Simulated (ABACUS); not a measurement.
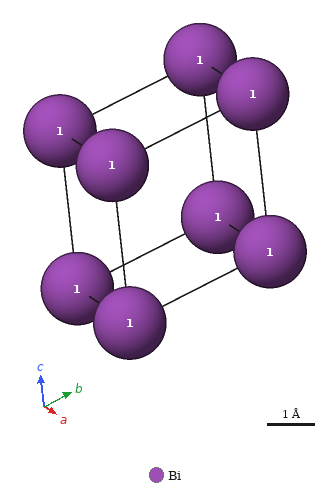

Fig. 1: The input geometry (spheres-only view of the cell of the calculation, seen slightly off an axis; atoms are numbered from 1 in the order of the input).

**Band-structure run of Bi**

- system: Bi (Im-3m, 1 atom in the cell)
- method: Kohn-Sham DFT of a periodic cell, B86bPBE, SG15 ONCV 1.2 PBE, no spin polarisation (ABACUS 3.10.1)

The structure derives from a Materials Project entry. It belongs to a series of runs on one base structure; here: bands on the converged density.

## The input
```
INPUT_PARAMETERS
suffix              Bi
calculation         nscf
basis_type          pw
pseudo_dir          ./
symmetry            -1
dft_functional      GGA_X_B86_MGC+GGA_C_PBE
ecutwfc             66.0
pseudo_rcut         10
nspin               1
nbands              18
ks_solver           dav
smearing_method     fd
smearing_sigma      0.00367493
scf_thr             1e-08
scf_nmax            100
mixing_type         broyden
mixing_beta         0.7
init_chg            file
pw_diag_thr         1e-07
out_band            1
kpar                4
```

## File STRU
```
ATOMIC_SPECIES
Bi 208.9804 Bi_ONCV_PBE-1.2.upf

LATTICE_CONSTANT
1.8897261246

LATTICE_VECTORS
1.9814305318 1.9814305318 1.9814305318
-1.9814305318 1.9814305318 1.9814305318
-1.9814305318 -1.9814305318 1.9814305318

ATOMIC_POSITIONS
Direct

Bi
0.0
1
0.0000000000 0.0000000000 0.0000000000 1 1 1
```

## File KPT
```
K_POINTS
8
Line
0.00000000 0.00000000 0.00000000 10 // G
-0.50000000 -0.50000000 -0.50000000 10 // H
0.00000000 0.00000000 -0.50000000 10 // N
0.00000000 0.00000000 0.00000000 10 // G
-0.25000000 0.25000000 -0.25000000 10 // P
-0.50000000 -0.50000000 -0.50000000 1 // H
-0.25000000 0.25000000 -0.25000000 10 // P
0.00000000 0.00000000 -0.50000000 1 // N
```

Command:
```bash
OMP_NUM_THREADS=1 mpirun -np 4 abacus > log
```

## The program's output
```
ABACUS v3.10.1

               Atomic-orbital Based Ab-initio Computation at UStc

 ------------------------------------------------------------------------------------

 READING GENERAL INFORMATION
                           global_out_dir = OUT.Bi/
                           global_in_card = INPUT
                               pseudo_dir = ./
                              orbital_dir =
                                    DSIZE = 4
                                    GSIZE = 1

 READING UNITCELL INFORMATION
                                    ntype = 1
                  lattice constant (Bohr) = 1.88973
              lattice constant (Angstrom) = 1

 READING ATOM TYPE 1
                               atom label = Bi
                      L=0, number of zeta = 1
                      L=1, number of zeta = 1
                      L=2, number of zeta = 1
             number of atom for this type = 1

                        TOTAL ATOM NUMBER = 1
DIRECT COORDINATES
    atom                   x                   y                   z     mag                  vx                  vy                  vz
taud_Bi1            0.0000000000        0.0000000000        0.0000000000  0.0000        0.0000000000        0.0000000000        0.0000000000

                          Volume (Bohr^3) = 209.987
                             Volume (A^3) = 31.1169

 Lattice vectors: (Cartesian coordinate: in unit of a_0)
             +1.98143            +1.98143            +1.98143
             -1.98143            +1.98143            +1.98143
             -1.98143            -1.98143            +1.98143
 Reciprocal vectors: (Cartesian coordinate: in unit of 2 pi/a_0)
            +0.252343                  -0           +0.252343
            -0.252343           +0.252343                  -0
                   +0           -0.252343           +0.252343
 The esolver type has been set to : ksdft_pw

                PAO radial cut off (Bohr) = 10

 Read in pseudopotential file is Bi_ONCV_PBE-1.2.upf
                     pseudopotential type = NC
          exchange-correlation functional = PBE
                 nonlocal core correction = 0
                        valence electrons = 15
                                     lmax = 3
                           number of zeta = 0
                     number of projectors = 8
                           L of projector = 0
                           L of projector = 0
                           L of projector = 1
                           L of projector = 1
                           L of projector = 2
                           L of projector = 2
                           L of projector = 3
                           L of projector = 3
 XC functional updated to : GGA_X_B86_MGC+GGA_C_PBE
          exchange-correlation functional = GGA_X_B86_MGC+GGA_C_PBE
     initial pseudo atomic orbital number = 0

 SETUP THE ELECTRONS NUMBER
            electron number of element Bi = 15
      total electron number of element Bi = 15
            AUTOSET number of electrons:  = 15
                           occupied bands = 8
                                   NBANDS = 18
                                   NLOCAL = 9

%%%%%%%%%%%%%%%%%%%%%%%%%%%%%%%%%%%%%%%%%%%%%%%%%%%%%%%%%%%%%%%%%%%%%%%%%%%%%%%%%%%%%%%%%%%%%%%%%%%%%%%%%%
 Warning: the number of valence electrons in pseudopotential > 5 for Bi: [Xe] 4f14 5d10 6s2 6p3
 Pseudopotentials with additional electrons can yield (more) accurate outcomes, but may be less efficient.
 If you're confident that your chosen pseudopotential is appropriate, you can safely ignore this warning.
%%%%%%%%%%%%%%%%%%%%%%%%%%%%%%%%%%%%%%%%%%%%%%%%%%%%%%%%%%%%%%%%%%%%%%%%%%%%%%%%%%%%%%%%%%%%%%%%%%%%%%%%%%

 SETUP THE PLANE WAVE BASIS
 energy cutoff for charge/potential (unit:Ry) = 264
            fft grid for charge/potential = [ 36, 36, 36 ]
                        fft grid division = [ 1, 1, 1 ]
        big fft grid for charge/potential = [ 36, 36, 36 ]
                                     nbxx = 46656
                                     nrxx = 46656

 SETUP PLANE WAVES FOR CHARGE/POTENTIAL
                    number of plane waves = 15299
                         number of sticks = 841

 PARALLEL PW FOR CHARGE/POTENTIAL
     PROC   COLUMNS(POT)             PW
        1            841          15299
 --------------- sum -------------------
        1            841          15299
                            number of |g| = 174
                                  max |g| = 23.8152
                                  min |g| = 0

----------- Double Check Mixing Parameters Begin ------------
mixing_type: broyden
mixing_beta: 0.7
mixing_gg0: 1
mixing_gg0_min: 0.1
mixing_ndim: 8
----------- Double Check Mixing Parameters End ------------

 SETUP K-POINTS
                                    nspin = 1
                                   nkstot = 62
K-POINTS DIRECT COORDINATES
 KPOINTS    DIRECT_X    DIRECT_Y    DIRECT_Z  WEIGHT
       1  0.00000000  0.00000000  0.00000000  1.0000
       2 -0.05000000 -0.05000000 -0.05000000  1.0000
       3 -0.10000000 -0.10000000 -0.10000000  1.0000
       4 -0.15000000 -0.15000000 -0.15000000  1.0000
       5 -0.20000000 -0.20000000 -0.20000000  1.0000
       6 -0.25000000 -0.25000000 -0.25000000  1.0000
       7 -0.30000000 -0.30000000 -0.30000000  1.0000
       8 -0.35000000 -0.35000000 -0.35000000  1.0000
       9 -0.40000000 -0.40000000 -0.40000000  1.0000
      10 -0.45000000 -0.45000000 -0.45000000  1.0000
      11 -0.50000000 -0.50000000 -0.50000000  1.0000
      12 -0.45000000 -0.45000000 -0.50000000  1.0000
      13 -0.40000000 -0.40000000 -0.50000000  1.0000
      14 -0.35000000 -0.35000000 -0.50000000  1.0000
      15 -0.30000000 -0.30000000 -0.50000000  1.0000
      16 -0.25000000 -0.25000000 -0.50000000  1.0000
      17 -0.20000000 -0.20000000 -0.50000000  1.0000
      18 -0.15000000 -0.15000000 -0.50000000  1.0000
      19 -0.10000000 -0.10000000 -0.50000000  1.0000
      20 -0.05000000 -0.05000000 -0.50000000  1.0000
      21  0.00000000  0.00000000 -0.50000000  1.0000
      22  0.00000000  0.00000000 -0.45000000  1.0000
      23  0.00000000  0.00000000 -0.40000000  1.0000
      24  0.00000000  0.00000000 -0.35000000  1.0000
      25  0.00000000  0.00000000 -0.30000000  1.0000
      26  0.00000000  0.00000000 -0.25000000  1.0000
      27  0.00000000  0.00000000 -0.20000000  1.0000
      28  0.00000000  0.00000000 -0.15000000  1.0000
      29  0.00000000  0.00000000 -0.10000000  1.0000
      30  0.00000000  0.00000000 -0.05000000  1.0000
[... 32 further k points ...]

           k-point number in this process = 16
       minimum distributed K point number = 15

[... K-POINTS CARTESIAN COORDINATES: 16 rows ...]

[... K-POINTS DIRECT COORDINATES: 16 rows ...]

 SETUP PLANE WAVES FOR WAVE FUNCTIONS
     energy cutoff for wavefunc (unit:Ry) = 66
              fft grid for wave functions = [ 36, 36, 36 ]
                    number of plane waves = 2587
                         number of sticks = 261

 PARALLEL PW FOR WAVE FUNCTIONS
     PROC   COLUMNS(POT)             PW
        1            261           2587
 --------------- sum -------------------
        1            261           2587

 SETUP NONLOCAL PSEUDOPOTENTIALS IN PLANE WAVE BASIS
 Bi non-local projectors:
 projector 1 L=0
 projector 2 L=0
 projector 3 L=1
 projector 4 L=1
 projector 5 L=2
 projector 6 L=2
 projector 7 L=3
 projector 8 L=3
      TOTAL NUMBER OF NONLOCAL PROJECTORS = 32

 Init Non-Local PseudoPotential table :
 Init Non-Local-Pseudopotential done.

                                     npwx = 1926

 -------------------------------------------
 NONSELF-CONSISTENT
 -------------------------------------------
                                 init_chg = file
 try to read charge from file
 Read in the charge density: OUT.Bi//Bi-CHARGE-DENSITY.restart

 PW ALGORITHM --------------- ION=   1  ELEC=   1--------------------------------
 k(1/62) Iter steps (avg)=11 threshold=1e-07
 k(2/62) Iter steps (avg)=11 threshold=1e-07
 k(3/62) Iter steps (avg)=11 threshold=1e-07
 k(4/62) Iter steps (avg)=15 threshold=1e-07
 k(5/62) Iter steps (avg)=21 threshold=1e-07
 k(6/62) Iter steps (avg)=18 threshold=1e-07
 k(7/62) Iter steps (avg)=18 threshold=1e-07
 k(8/62) Iter steps (avg)=20 threshold=1e-07
 k(9/62) Iter steps (avg)=17 threshold=1e-07
 k(10/62) Iter steps (avg)=17 threshold=1e-07
 k(11/62) Iter steps (avg)=17 threshold=1e-07
 k(12/62) Iter steps (avg)=17 threshold=1e-07
 k(13/62) Iter steps (avg)=18 threshold=1e-07
 k(14/62) Iter steps (avg)=21 threshold=1e-07
 k(15/62) Iter steps (avg)=27 threshold=1e-07
 k(16/62) Iter steps (avg)=27 threshold=1e-07
[... levels at 16 k points of this process ...]

 Density error is 0.00000000000
                          Error Threshold = 1.00000000000e-07
----------------------------------------------------------
     Energy           Rydberg                 eV
----------------------------------------------------------
 E_KohnSham     -135.9717115579      -1849.9900440003
 E_KS(sigma->0) -135.9716126076      -1849.9886977115
 E_Harris       -135.9717115579      -1849.9900440003
 E_band         -5.2414542016        -71.3136429471
 E_one_elec     -36.9470398929       -502.6902667770
 E_Hartree      26.1055104922        355.1836918920
 E_xc           -15.7885615936       -214.8144008969
 E_Ewald        -109.3414226628      -1487.6663756408
 E_entropy(-TS) -0.0001979007        -0.0026925776
 E_descf        0.0000000000         0.0000000000
 E_exx          0.0000000000         0.0000000000
 E_Fermi        0.8797901259         11.9701587560
----------------------------------------------------------

 charge density convergence is achieved
 final etot is -1849.9900440 eV
 EFERMI = 11.970158756 eV

 STATE ENERGY(eV) AND OCCUPATIONS    NSPIN == 1
 1/16 kpoint (Cartesian) = 0.0000 0.0000 0.0000 (1865 pws)
       1       -10.5741      0.0322581
       2       -10.5741      0.0322581
       3       -10.5741      0.0322581
       4       -10.4453      0.0322581
       5       -10.4453      0.0322581
       6       -1.01848      0.0322581
       7        17.5926    4.70377e-51
       8        17.5926    4.70377e-51
       9        17.5926    4.70376e-51
      10        21.6673    1.90658e-86
      11        22.9996        0.00000
      12        22.9996        0.00000
      13        22.9996        0.00000
      14        24.1935        0.00000
      15        24.1935        0.00000
      16        24.1935        0.00000
      17        25.3428        0.00000
      18        25.3428        0.00000

 2/16 kpoint (Cartesian) = 0.0000 0.0000 -0.025234 (1913 pws)
       1       -10.5706      0.0322581
       2       -10.5706      0.0322581
       3       -10.5694      0.0322581
       4       -10.4486      0.0322581
       5       -10.4448      0.0322581
       6      -0.927396      0.0322581
       7        16.8080    3.07160e-44
       8        17.2988    1.67865e-48
       9        17.2988    1.67865e-48
      10        22.2281        0.00000
      11        22.4009        0.00000
      12        22.6158        0.00000
      13        22.6158        0.00000
      14        24.2367        0.00000
      15        25.1015        0.00000
      16        25.1015        0.00000
      17        25.6714        0.00000
      18        26.2833        0.00000

 3/16 kpoint (Cartesian) = 0.0000 0.0000 -0.050469 (1917 pws)
       1       -10.5603      0.0322581
       2       -10.5603      0.0322581
       3       -10.5558      0.0322581
       4       -10.4581      0.0322581
       5       -10.4446      0.0322581
       6      -0.655978      0.0322581
       7        15.3505    1.40404e-31
       8        16.5125    1.13419e-41
       9        16.5125    1.13419e-41
      10        21.0033    1.11617e-80
      11        22.4682        0.00000
      12        22.4682        0.00000
      13        23.5049        0.00000
      14        24.3678        0.00000
      15        26.7170        0.00000
      16        26.7170        0.00000
      17        26.8086        0.00000
      18        28.0082        0.00000

 4/16 kpoint (Cartesian) = 0.0000 0.0000 -0.075703 (1921 pws)
       1       -10.5431      0.0322581
       2       -10.5431      0.0322581
       3       -10.5345      0.0322581
       4       -10.4731      0.0322581
       5       -10.4476      0.0322581
       6      -0.210760      0.0322581
       7        13.8976    5.84793e-19
       8        15.4656    1.40576e-32
       9        15.4656    1.40576e-32
      10        19.8476    1.21850e-70
      11        22.7847        0.00000
      12        22.7847        0.00000
      13        24.2863        0.00000
      14        24.5909        0.00000
      15        28.2686        0.00000
      16        28.5507        0.00000
      17        28.5507        0.00000
      18        29.9704        0.00000

 5/16 kpoint (Cartesian) = 0.0000 0.0000 -0.10094 (1910 pws)
       1       -10.5198      0.0322581
       2       -10.5198      0.0322581
       3       -10.5079      0.0322581
       4       -10.4921      0.0322581
       5       -10.4572      0.0322581
       6       0.394064      0.0322581
       7        12.6274    6.30844e-08
       8        14.3642    5.17548e-23
       9        14.3642    5.17548e-23
      10        18.8349    7.62797e-62
      11        23.4542        0.00000
      12        23.4542        0.00000
      13        24.9110        0.00000
      14        24.9495        0.00000
      15        27.2107        0.00000
      16        30.4481        0.00000
      17        30.4481        0.00000
      18        32.0418        0.00000

 6/16 kpoint (Cartesian) = 0.0000 0.0000 -0.12617 (1902 pws)
       1       -10.5134      0.0322581
       2       -10.4917      0.0322581
       3       -10.4917      0.0322581
       4       -10.4783      0.0322581
       5       -10.4751      0.0322581
       6        1.13126      0.0322581
       7        11.6039      0.0322368
       8        13.3280    5.18008e-14
       9        13.3280    5.18008e-14
      10        17.9802    2.02437e-54
      11        24.3897        0.00000
      12        24.3897        0.00000
      13        24.7678        0.00000
      14        25.3312        0.00000
      15        25.7238        0.00000
      16        32.2692        0.00000
      17        32.2692        0.00000
      18        34.0945        0.00000

[... levels at 10 further k points ...]

 --------------------------------------------
 !FINAL_ETOT_IS -1849.990044000302 eV
 --------------------------------------------

 Output bands in file: OUT.Bi/BANDS_1.dat
```

## Standard output
```
ABACUS v3.10.1

               Atomic-orbital Based Ab-initio Computation at UStc

 dft_functional readin is: GGA_X_B86_MGC+GGA_C_PBE
 dft_functional in pseudopot file is: PBE
 Please make sure this is what you need

%%%%%%%%%%%%%%%%%%%%%%%%%%%%%%%%%%%%%%%%%%%%%%%%%%%%%%%%%%%%%%%%%%%%%%%%%%%%%%%%%%%%%%%%%%%%%%%%%%%%%%%%%
 Warning: the number of valence electrons in pseudopotential > 5 for Bi: [Xe] 4f14 5d10 6s2 6p3
 Pseudopotentials with additional electrons can yield (more) accurate outcomes, but may be less efficient.
 If you're confident that your chosen pseudopotential is appropriate, you can safely ignore this warning.
%%%%%%%%%%%%%%%%%%%%%%%%%%%%%%%%%%%%%%%%%%%%%%%%%%%%%%%%%%%%%%%%%%%%%%%%%%%%%%%%%%%%%%%%%%%%%%%%%%%%%%%%%

 UNIFORM GRID DIM        : 36 * 36 * 36
 UNIFORM GRID DIM(BIG)   : 36 * 36 * 36
func,idGGA_X_B86_MGC 105
func,idGGA_C_PBE 130
 ---------------------------------------------------------
 ---------------------------------------------------------
 SPIN    KPOINTS         PROCESSORS  THREADS
 1       62              4           4
 ---------------------------------------------------------
 Use plane wave basis
 ---------------------------------------------------------
 ELEMENT NATOM       XC
 Bi      1
 ---------------------------------------------------------
 Initial plane wave basis and FFT box
 ---------------------------------------------------------
 -------------------------------------------
 NONSELF-CONSISTENT :
 -------------------------------------------
 START CHARGE      : file
 ITER       ETOT/eV          EDIFF/eV         DRHO     TIME/s
 DA1     -1.84999004e+03   0.00000000e+00   0.0000e+00   5.59
```

## Results in brief

```tsv
quantity	value
outcome	converged
space group (tolerance 0.01 Å)	Im-3m (229)
electrons treated	15
Fermi energy of the self-consistent step	12.446 eV
hardware	4 threads of Intel Xeon @ 2.50GHz (Skylake/Cascade Lake), 16 GiB of memory available, shared host
wall time	6.3 s (CPU time 24 s)
peak memory	0.36 GiB
```

## Notes

Spin–orbit coupling is left out, which matters for Bi.
